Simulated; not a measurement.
## Single-point calculation, with input and output: Ti₂₇PO₂₆ (part 1 of 3)

System: Ti₂₇PO₂₆ (defect cell, 54 atoms in the cell).
Method: DFT PBE, scalar-relativistic, plane waves, PAW, spin-polarised.

The structure derives from a Materials Project entry.

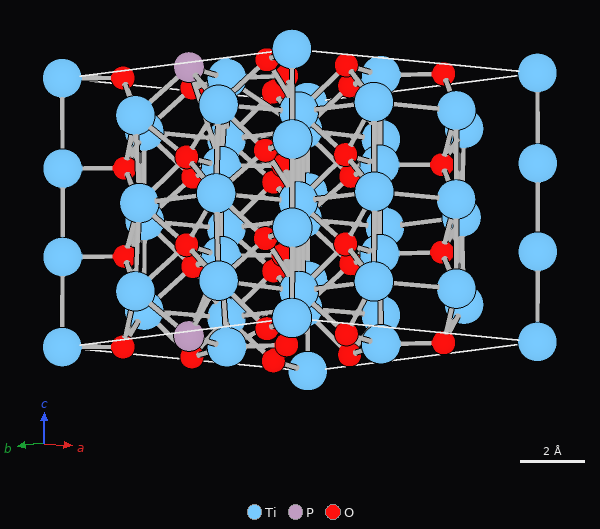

**Figure 1.** The input geometry (ball-and-stick view of the cell of the calculation, seen at an oblique angle). An atom can appear more than once, as a periodic image.

Summary

```json
{"quantity": "outcome", "value": "converged"}
{"quantity": "electrons treated", "value": "485"}
{"quantity": "free energy", "value": "−83068.2263 eV"}
{"quantity": "Fermi energy", "value": "15.985 eV"}
{"quantity": "gap on the k-point mesh", "value": "none (metallic)"}
{"quantity": "net moment of the cell", "value": "0.00 μB"}
{"quantity": "integrated absolute moment", "value": "0.00 μB"}
{"quantity": "largest force (length of the vector)", "value": "0.007 eV/Å"}
{"quantity": "hardware", "value": "8 threads of Arm Neoverse V1, 24 GiB of memory available, shared host"}
{"quantity": "wall time", "value": "6.2 min (CPU time 47 min)"}
{"quantity": "peak memory", "value": "7.1 GiB"}
```

Notes on the run: some starting moments were not kept.

The input
```yaml
crystal:
  lattice:
    - [7.483632, 4.320677, 0.0]
    - [-7.483632, 4.320677, 0.0]
    - [0.0, 0.0, 8.61994]
  atoms:
    - { symbol: Ti, position: [-0.0059936118, 0.3157357785, 0.1728261762], spin: 0.2 }
    - { symbol: Ti, position: [-0.0002289623, 0.3327642371, 0.4999806018] }
    - { symbol: Ti, position: [-0.005968677, 0.315745622, 0.8271114725], spin: 0.2 }
    - { symbol: Ti, position: [0.3346138529, 0.0037800948, 0.166643776] }
    - { symbol: Ti, position: [0.3340212214, 0.0008999993, 0.499975213] }
    - { symbol: Ti, position: [0.3346110236, 0.0037725545, 0.8333111205] }
    - { symbol: Ti, position: [0.6656484882, 0.6664414273, 0.1686744473] }
    - { symbol: Ti, position: [0.6632904706, 0.6657761129, 0.4999772064] }
    - { symbol: Ti, position: [0.6656472681, 0.6664480048, 0.8312744818] }
    - { symbol: Ti, position: [-0.0059765574, 0.6781002489, 0.172839036], spin: 0.2 }
    - { symbol: Ti, position: [-0.0002381429, 0.6668140694, 0.4999791964] }
    - { symbol: Ti, position: [-0.0059823815, 0.678088183, 0.8271154053], spin: 0.2 }
    - { symbol: Ti, position: [0.3346120164, 0.3306470318, 0.1666409986] }
    - { symbol: Ti, position: [0.3340214253, 0.3329283765, 0.4999808799] }
    - { symbol: Ti, position: [0.3346072684, 0.3306441057, 0.8333073562] }
    - { symbol: Ti, position: [0.6656437382, -0.000990998, 0.1686749613] }
    - { symbol: Ti, position: [0.6632935832, -0.0026709515, 0.4999768764] }
    - { symbol: Ti, position: [0.665658523, -0.0009671861, 0.8312746963] }
    - { symbol: Ti, position: [-0.0053979112, -0.0027937637, -2.27079e-05] }
    - { symbol: Ti, position: [-0.002675602, -0.0014308263, 0.3356423718] }
    - { symbol: Ti, position: [-0.0026801102, -0.001439511, 0.664312191] }
    - { symbol: Ti, position: [0.3760058617, 0.6879157087, -1.93844e-05], spin: 0.2 }
    - { symbol: Ti, position: [0.3313292196, 0.6655669122, 0.3326765534] }
    - { symbol: Ti, position: [0.331338808, 0.6655781227, 0.6672834478] }
    - { symbol: Ti, position: [0.6765676512, 0.3381954428, -2.62713e-05] }
    - { symbol: Ti, position: [0.667263874, 0.3335348285, 0.3338853428] }
    - { symbol: Ti, position: [0.6672636799, 0.3335339253, 0.6660618936] }
    - { symbol: P, position: [0.0856352493, 0.5427312705, -1.98356e-05], spin: 0.2 }
    - { symbol: O, position: [0.0682562768, 0.534039096, 0.3366195067] }
    - { symbol: O, position: [0.068268684, 0.5340402601, 0.6633353341] }
    - { symbol: O, position: [0.4114796099, 0.205642756, -2.56447e-05] }
    - { symbol: O, position: [0.4056643526, 0.2027325124, 0.3338036651] }
    - { symbol: O, position: [0.4056602784, 0.2027361099, 0.6661456343] }
    - { symbol: O, position: [0.7315456278, 0.8656813601, -2.37187e-05] }
    - { symbol: O, position: [0.7342212811, 0.8670126366, 0.3347592648] }
    - { symbol: O, position: [0.7342235597, 0.8670183692, 0.6651950553] }
    - { symbol: O, position: [0.1319123676, 0.8789405953, -1.91931e-05] }
    - { symbol: O, position: [0.1327742935, 0.872348183, 0.3360287958] }
    - { symbol: O, position: [0.1327763748, 0.8723457942, 0.66392612] }
    - { symbol: O, position: [0.4708853306, 0.5290119966, -2.75272e-05] }
    - { symbol: O, position: [0.4622480959, 0.533601324, 0.3338479255] }
    - { symbol: O, position: [0.4622508413, 0.5336088545, 0.6661075596] }
    - { symbol: O, position: [0.7961761107, 0.1930198746, -2.35178e-05] }
    - { symbol: O, position: [0.7949128174, 0.1986201994, 0.3373382501] }
    - { symbol: O, position: [0.7949072242, 0.1986228003, 0.6626114241] }
    - { symbol: O, position: [0.1319006462, 0.2527744457, -2.62486e-05] }
    - { symbol: O, position: [0.1327780086, 0.2602456603, 0.3360232902] }
    - { symbol: O, position: [0.1327736999, 0.2602303689, 0.6639303823] }
    - { symbol: O, position: [0.4708980139, 0.9416923039, -2.32022e-05] }
    - { symbol: O, position: [0.462257346, 0.9284550734, 0.3338462896] }
    - { symbol: O, position: [0.4622545239, 0.9284587212, 0.6661077331] }
    - { symbol: O, position: [0.7961771871, 0.6029753497, -3.19156e-05] }
    - { symbol: O, position: [0.794898221, 0.5960927774, 0.3373372329] }
    - { symbol: O, position: [0.7948973536, 0.5960900802, 0.6626166037] }
magnetization:
  spin_polarized: true
basis:
  ecutwfc: 420
  fft_grid_basis: typed
kpoints:
  mp_grid: { grid: [3, 3, 2] }
hamiltonian:
  xc: pbe
  pseudopotentials: { kind: paw }
scf:
  occupations: { method: gaussian, width: 0.05 }
output:
  forces: true
  stress: false
  eigenvalues: true
  bader: true
  write_density: true
  volumetric_format: npy
  populations: true
```

Command:
```bash
dft run input.yaml --threads 8 --pin off --max-ram 16384MiB --backend cpu --events-out ev --progress --plain --runs-dir out
```

What the program printed
```
Warning: at least one further symmetry operation maps every atom of the structure, as the run holds it, onto an atom to within 2.13e-5 (fractional), and is not used: no operation is sought that the atoms, as the run holds them, miss by more than 2.00e-5, twice crystal.symmetry.tolerance (1.0e-5). The run uses 1 unitary operations. The run imposes no operation that its atoms and lattice do not hold. Figures that only the operations left out would make equal are not made equal, and some can differ by far more than the structure misses those operations by: interpolated phonon frequencies and what the tetrahedron methods give by atom among them (crystal.symmetry.tolerance lists what is known). If the more symmetric structure is meant (of a frozen-density pass: in the run whose state it reads), write the positions to more decimals or symmetrise them. If the atoms are displaced on purpose, the operation is rightly left out
Engine: dft, aarch64-unknown-linux-gnu
Pseudopotentials: kind: paw
Pseudopotential: Ti, paw, valence charge 12, recommended cutoff 420 eV (normal), Ti.paw
Pseudopotential: P, paw, valence charge 5, recommended cutoff 420 eV (normal), P.paw
Pseudopotential: O, paw, valence charge 6, recommended cutoff 420 eV (normal), O.paw
Functional definition: PBE
  parameter kappa = 0.804
  parameter beta = 0.06672455060314922
  exchange = pbe_x(kappa = kappa, mu = beta*pi^2/3)
  correlation = pbe_c(beta = beta)
Crystal: 54 atoms, lattice volume = 557.440 Å³
Basis set: ecut = 420 eV, 10907 PW (Γ), exchange–correlation on 120×120×120 points (8 copies of the dense FFT grid, shifted against one another)
Bands: 298, of which v1, the nominal top of the filled ones, is band 243 counted from 1 (242 counted from 0)
Symmetry: 1 space group operations
Space group: P1 (ITA 1), of the structure as read, at distance tolerance 8.2e-5 Å
Magnetic group: BNS 1.1 (UNI 1), of the structure as read, at distance tolerance 8.2e-5 Å
k-points: 10 of 18 (time reversal used)
Non-local potential: Ti, projectors of the file, l = 0: 3, l = 1: 2, l = 2: 3, l = 3: 1
Non-local potential: P, projectors of the file, l = 0: 2, l = 1: 2, l = 2: 2
Non-local potential: O, projectors of the file, l = 0: 2, l = 1: 2, l = 2: 1
PAW form: soft (Blöchl's): semilocal exchange-correlation on the pseudo side does not see the compensation charge
PAW one-centre angular grid: Ti, 590 points (default); XC on 64 Gauss nodes
PAW one-centre angular grid: P, 110 points (default); XC on 64 Gauss nodes
PAW one-centre angular grid: O, 110 points (default); XC on 64 Gauss nodes
Initial density: superposition of atomic densities (chi_scale 0.1, normalization cell, long waves kept (reshape's long-wave potential 0.28 eV rms))
Starting moments: Σ|m| = 1.2 μB on 6 of 54 sites
Initial wavefunctions: pseudopotential atomic-orbital guess
Functional: x = pbe(κ = 0.804, μ = 0.2195149727645171), c = pbe(β = 0.06672455060314922)
SCF iter   1: F=—  HF=-83070.292504 eV  |F-HF|=—  |Δ(HF+E_count)|=         —  Δρ=5.50e-2 (↑5.38e-2 ↓5.50e-2)  dr2=1.13e2  dr2_m=8.57e-2  M=0.030 μB ∫|m|=0.187 μB  β_m=0.30  ethr=3.10e-3  ⟨swp⟩=7.0  Hψ=24134  notcnv=0  defer=20
Mixer restart at iter 1: flushing history
preconditioner: auto → Kerker (q_TF=auto, 2.666 Å⁻¹)  [metal: Δε(μ)=0.028 eV  Ē_g=9.084 eV  σ=0.050 eV  W_gap=0.30  n_scr=198 (ndim 8)  ℏωp=25.8 eV  f_vac=0.000  D(μ)=9.24/eV (n_scr^D=58)]
spin=Collinear: Kerker preconditioning applied to the charge; magnetization (m = ρ↑ − ρ↓) channel mixes plain (no charge-response kernel on spin).
SCF iter   2: F=—  HF=-83065.165358 eV  |F-HF|=—  |Δ(HF+E_count)|=    5.13e0  Δρ=2.47e-2 (↑2.26e-2 ↓2.47e-2)  dr2=2.14e1  dr2_m=4.46e-2  M=0.021 μB ∫|m|=0.150 μB  β_m=0.32  ethr=3.10e-3  ⟨swp⟩=3.4  Hψ=11429  notcnv=0  defer=978
SCF iter   3: F=—  HF=-83067.733565 eV  |F-HF|=—  |Δ(HF+E_count)|=    2.57e0  Δρ=1.66e-2 (↑1.48e-2 ↓1.66e-2)  dr2=1.64e1  dr2_m=2.19e-2  M=0.016 μB ∫|m|=0.128 μB  β_m=0.58  ethr=3.10e-3  ⟨swp⟩=2.2  Hψ=7102  notcnv=0  defer=976
SCF iter   4: F=—  HF=-83069.136331 eV  |F-HF|=—  |Δ(HF+E_count)|=    1.40e0  Δρ=9.31e-3 (↑9.15e-3 ↓9.31e-3)  dr2=5.91e0  dr2_m=1.39e-3  M=0.003 μB ∫|m|=0.067 μB  β_m=0.62  ethr=3.10e-3  ⟨swp⟩=3.1  Hψ=8376  notcnv=0  defer=976
SCF iter   5: F=—  HF=-83067.495946 eV  |F-HF|=—  |Δ(HF+E_count)|=    1.64e0  Δρ=5.80e-3 (↑5.69e-3 ↓5.80e-3)  dr2=1.24e0  dr2_m=2.83e-4  M=-0.002 μB ∫|m|=0.014 μB  β_m=0.72  ethr=1.22e-3  ⟨swp⟩=3.5  Hψ=9445  notcnv=0  defer=922
SCF iter   6: F=—  HF=-83068.302987 eV  |F-HF|=—  |Δ(HF+E_count)|=   8.07e-1  Δρ=5.87e-3 (↑5.87e-3 ↓5.86e-3)  dr2=1.36e0  dr2_m=1.16e-5  M=-0.001 μB ∫|m|=0.006 μB  β_m=0.58  ethr=2.55e-4  ⟨swp⟩=3.2  Hψ=12016  notcnv=0  defer=934
SCF iter   7: F=—  HF=-83068.211218 eV  |F-HF|=—  |Δ(HF+E_count)|=   9.18e-2  Δρ=1.52e-3 (↑1.52e-3 ↓1.52e-3)  dr2=9.61e-2  dr2_m=4.37e-7  M=-0.000 μB ∫|m|=0.004 μB  β_m=0.64  ethr=2.55e-4  ⟨swp⟩=2.8  Hψ=7919  notcnv=0  defer=934
SCF iter   8: F=—  HF=-83068.226386 eV  |F-HF|=—  |Δ(HF+E_count)|=   1.52e-2  Δρ=8.58e-4 (↑8.41e-4 ↓8.58e-4)  dr2=2.29e-2  dr2_m=4.46e-6  M=-0.000 μB ∫|m|=0.003 μB  β_m=0.66  ethr=1.98e-5  ⟨swp⟩=2.0  Hψ=10466  notcnv=0  defer=934
SCF iter   9: F=—  HF=-83068.227475 eV  |F-HF|=—  |Δ(HF+E_count)|=   1.09e-3  Δρ=5.21e-4 (↑5.19e-4 ↓5.21e-4)  dr2=1.34e-2  dr2_m=9.32e-7  M=-0.000 μB ∫|m|=0.002 μB  β_m=0.61  ethr=4.72e-6  ⟨swp⟩=2.0  Hψ=8642  notcnv=0  defer=934
SCF iter  10: F=—  HF=-83068.225571 eV  |F-HF|=—  |Δ(HF+E_count)|=   1.90e-3  Δρ=2.24e-4 (↑2.24e-4 ↓2.24e-4)  dr2=2.41e-3  dr2_m=4.48e-8  M=0.000 μB ∫|m|=0.001 μB  β_m=0.63  ethr=2.77e-6  ⟨swp⟩=2.0  Hψ=8674  notcnv=0  defer=934
SCF iter  11: F=—  HF=-83068.226150 eV  |F-HF|=—  |Δ(HF+E_count)|=   5.79e-4  Δρ=1.23e-4 (↑1.23e-4 ↓1.22e-4)  dr2=7.17e-4  dr2_m=6.37e-8  M=-0.000 μB ∫|m|=0.001 μB  β_m=0.62  ethr=4.97e-7  ⟨swp⟩=2.0  Hψ=8136  notcnv=0  defer=934
SCF iter  12: F=—  HF=-83068.226142 eV  |F-HF|=—  |Δ(HF+E_count)|=   8.08e-6  Δρ=6.75e-5 (↑6.71e-5 ↓6.75e-5)  dr2=3.06e-4  dr2_m=2.09e-8  M=0.000 μB ∫|m|=0.000 μB  β_m=0.60  ethr=1.48e-7  ⟨swp⟩=2.0  Hψ=8334  notcnv=0  defer=934
SCF iter  13: F=—  HF=-83068.226159 eV  |F-HF|=—  |Δ(HF+E_count)|=   1.72e-5  Δρ=3.21e-5 (↑3.19e-5 ↓3.21e-5)  dr2=4.60e-5  dr2_m=2.84e-9  M=0.000 μB ∫|m|=0.000 μB  β_m=0.66  ethr=6.32e-8  ⟨swp⟩=2.0  Hψ=6552  notcnv=0  defer=934
SCF iter  14: F=—  HF=-83068.226349 eV  |F-HF|=—  |Δ(HF+E_count)|=   1.90e-4  Δρ=2.78e-5 (↑2.78e-5 ↓2.78e-5)  dr2=3.53e-5  dr2_m=5.89e-10  M=0.000 μB ∫|m|=0.000 μB  β_m=0.59  ethr=9.48e-9  ⟨swp⟩=2.3  Hψ=9372  notcnv=0  defer=934
SCF iter  15: F=—  HF=-83068.226346 eV  |F-HF|=—  |Δ(HF+E_count)|=   2.75e-6  Δρ=1.37e-5 (↑1.37e-5 ↓1.36e-5)  dr2=7.74e-6  dr2_m=3.59e-10  M=0.000 μB ∫|m|=0.000 μB  β_m=0.66  ethr=7.28e-9  ⟨swp⟩=2.0  Hψ=6546  notcnv=0  defer=934
SCF iter  16: F=—  HF=-83068.226348 eV  |F-HF|=—  |Δ(HF+E_count)|=   1.23e-6  Δρ=9.26e-6 (↑9.26e-6 ↓9.22e-6)  dr2=4.16e-6  dr2_m=4.27e-11  M=0.000 μB ∫|m|=0.000 μB  β_m=0.62  ethr=1.60e-9  ⟨swp⟩=2.0  Hψ=8794  notcnv=0  defer=934
SCF iter  17: F=—  HF=-83068.226347 eV  |F-HF|=—  |Δ(HF+E_count)|=   3.07e-7  Δρ=5.04e-6 (↑5.04e-6 ↓5.04e-6)  dr2=1.02e-6  dr2_m=1.27e-11  M=0.000 μB ∫|m|=0.000 μB  β_m=0.60  ethr=8.58e-10  ⟨swp⟩=2.0  Hψ=6556  notcnv=0  defer=934
SCF iter  18: F=—  HF=-83068.226347 eV  |F-HF|=—  |Δ(HF+E_count)|=   2.29e-8  Δρ=2.33e-6 (↑2.32e-6 ↓2.33e-6)  dr2=2.32e-7  dr2_m=6.08e-12  M=0.000 μB ∫|m|=0.000 μB  β_m=0.65  ethr=2.10e-10  ⟨swp⟩=2.0  Hψ=8814  notcnv=0  defer=934
SCF iter  19: F=—  HF=-83068.226347 eV  |F-HF|=—  |Δ(HF+E_count)|=   4.04e-8  Δρ=1.57e-6 (↑1.57e-6 ↓1.57e-6)  dr2=1.15e-7  dr2_m=1.12e-12  M=-0.000 μB ∫|m|=0.000 μB  β_m=0.66  ethr=4.79e-11  ⟨swp⟩=2.0  Hψ=10294  notcnv=0  defer=934
SCF iter  20: F=-83068.226347 eV  HF=-83068.226347 eV  |F-HF|=3.06e-8  |Δ(HF+E_count)|=   6.78e-9  Δρ=9.38e-7 (↑9.36e-7 ↓9.38e-7)  dr2=3.62e-8  dr2_m=2.17e-13  M=0.000 μB ∫|m|=0.000 μB  ethr=2.06e-11  ⟨swp⟩=12.9  Hψ=33900  notcnv=0
SCF 1 converged in 20 iterations: F = -83068.226347 eV  dr2 = 3.62e-8
  greatest PAW one-centre occupation: 0.999 electrons in one spin orbital (limit 2), on the Ti atom at site 18 (counted from 0), in its partial waves of l = 0
```

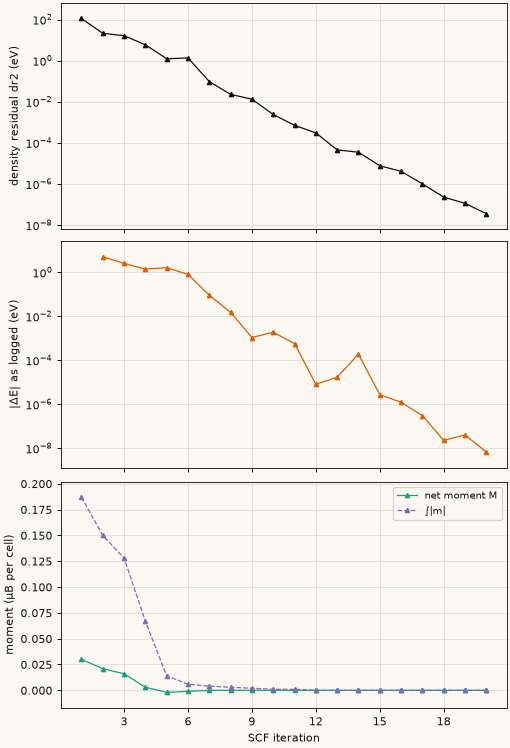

**Figure 2.** Convergence of the self-consistent field: density residual dr2, size of the energy change and magnetic moment against the SCF iteration. The residual falls almost steadily, with no more than small rises. The net moment stays at 0.0 μB per cell, and ∫|m| falls to zero.

```
WARN: the starting moments were not kept: the SCF closed with an absolute magnetisation of 3.0e-6 μB, where they sum to 1.2 μB in size (6 sites). That is at most 0.1 of that sum. Measured as dr2_m measures the in/out step, that magnetisation stands 1.7e-13 eV from none, at or under the dr2_threshold of 1.0e-7 eV: it is no larger than a step whose dr2_m would equal this threshold. The system may hold no moment; this SCF shows only that its start led to no more than that. To try another start: raise the starting moments (crystal.atoms[].spin, magnetization.per_species, magnetization.initial_magnetization, or on a non-collinear deck that types none of these the spinor_matrix: blocks that start its atoms; where the total moment is fixed, keep their sum and leave initial_magnetization as it is; typed ones take the place of any that the run laid by itself, positive ones on a crystal's lanthanoids without a Hubbard term where scf.initial_density.shell_occupations: [] is typed) or, if the notice of its spin-set hold's release reads "site moments contracting" or "site moments show no strong build", lengthen the hold (scf.mixing.spin_hold: { on: { confirm: 4 } }). Each may lead to a state that holds a moment. A second SCF, from the converged charge density, with the starting moments and any scf.initial_density.shell_occupations laid on it anew, would have followed, and was not run: the deck does not ask for one (magnetization.retry_lost_moments is false, the default). To let it run, set magnetization.retry_lost_moments: true and run the deck again, where that key's refused combinations let it; where memory then withholds it, that run's warning says so.
SCF converged after 20 iterations
Magnetization: 0.0000 μB (242.5000 up, 242.5000 down)
Absolute magnetization: 0.0000 μB (∫|ρ↑−ρ↓|, with the PAW one-centre terms)
Spin contamination: 0.0000 ħ² per cell (⟨S²⟩ above its minimum at these occupations)
Per-site moments (μB) at R_I (Å): [(1.1552422002043025e-7, 0.8475755008273347), (-2.7929116295871453e-8, 0.8582351746754734), (1.1525339946192992e-7, 0.8475105513127722), (7.603498372273539e-8, 0.8606669316705531), (-1.1992744140950933e-7, 0.8577235646861072), (5.505558664132066e-8, 0.8607080704765723), (-6.690897603800943e-9, 0.8560194947177565), (-7.606315221901614e-8, 0.8559993035416418), (-9.666627317596377e-9, 0.8560032073995296), (1.1832060678578798e-7, 0.8475187958424961), (-4.763695886889289e-8, 0.8582322427933492), (1.244351019491501e-7, 0.8475406910654665), (6.346352766970566e-8, 0.8607078129062092), (-1.1998694465135723e-7, 0.8577317690846592), (6.798860402434614e-8, 0.8606910965476169), (-2.346559160348067e-8, 0.8560324409564298), (-9.231481642851506e-8, 0.8559943433512298), (-1.4172617377013097e-8, 0.8559878213077131), (-6.00029810455338e-8, 0.7896672369702707), (-7.336230405717256e-9, 0.8079461730016645), (-3.562389100967211e-10, 0.8079433674187394), (-2.3473662236833152e-8, 0.7916664853598042), (3.2747274411698825e-8, 0.8115367013165903), (2.602564888926784e-8, 0.8115248637007995), (-2.8118902548764463e-8, 0.8183263140637641), (1.519089733447754e-8, 0.8075573110056581), (1.2212709038323589e-8, 0.8075692916052011), (-2.1204763134202716e-8, 0.8963735656424177), (-1.992492289858914e-8, 0.8122267195368756), (-1.9896036370620288e-8, 0.8122183356154156), (-7.576123152293863e-9, 0.8183263140637641), (4.6153698737884736e-9, 0.8075573110056581), (5.111196266141888e-9, 0.8075692916052011), (5.394182770670335e-9, 0.8120548287892292), (9.883396474863894e-9, 0.8122049255730875), (9.296577786891907e-9, 0.8121839716456883), (-1.841533977797184e-8, 0.7896922144988802), (-4.78971861510563e-9, 0.8079461730016645), (-4.235702720364205e-9, 0.807947544885562), (-8.262885375191079e-9, 0.7916948046367455), (8.439075447245501e-10, 0.8115367013165903), (3.920553432579575e-9, 0.8115270632010328), (-1.5169161520211806e-8, 0.8186569862355652), (-6.805463747332381e-9, 0.810729683230362), (-5.619767978849495e-9, 0.8107021284541909), (-1.9352490914596104e-8, 0.7896672369702707), (-6.371996487863071e-9, 0.8079634983744752), (-7.093421161095158e-9, 0.8079433674187394), (-1.0341049991129596e-8, 0.7916664853598042), (2.0281138682859213e-9, 0.8115480298537763), (2.3409575196999178e-9, 0.8115248637007995), (-1.6242623879261427e-8, 0.8186436695826922), (-7.888985346999301e-9, 0.8107129516292145), (-7.632653168439527e-9, 0.810707047153152)]
Free energy (F): -83068.226347 eV
Harris-Foulkes:  -83068.226347 eV  (|F-HF|=3.06e-8)
Internal energy: -83068.219827 eV  (E = F + TS)
E sigma→0 (E₀):  -83068.223087 eV
Entropy (-TS):   -0.006520 eV (-0.121 meV/atom)
Fermi energy:    15.985055 eV
--- Per-component energies (eV) ---
  E_band       = -3181.558844
  E_kinetic    = 12107.048139
  E_local      = -27108.815958  (includes V_loc(G=0)·N_el)
  E_nonlocal   = 1485.280372
  E_hartree    = 10877.765592
  E_xc         = -4659.426932
  E_vxc        = -5869.105136  (∫ρ·V_xc dr)
  E_paw        = -32969.910482  (= ΣΔE_a)
  E_vpaw       = -5551.561232  (= ΣTr[D̂ρ^β])
  E_aug_tail   = 0.066903  (compensation charges beyond the density's cutoff)
  E_ewald      = -42800.227462
  E_smearing   = -0.006520  (= −TS)
  E_closure    = -0.000000  (closes the sum)
  Σ components = -83068.226347   (vs F -83068.226347, Δ=0.00e0)
```
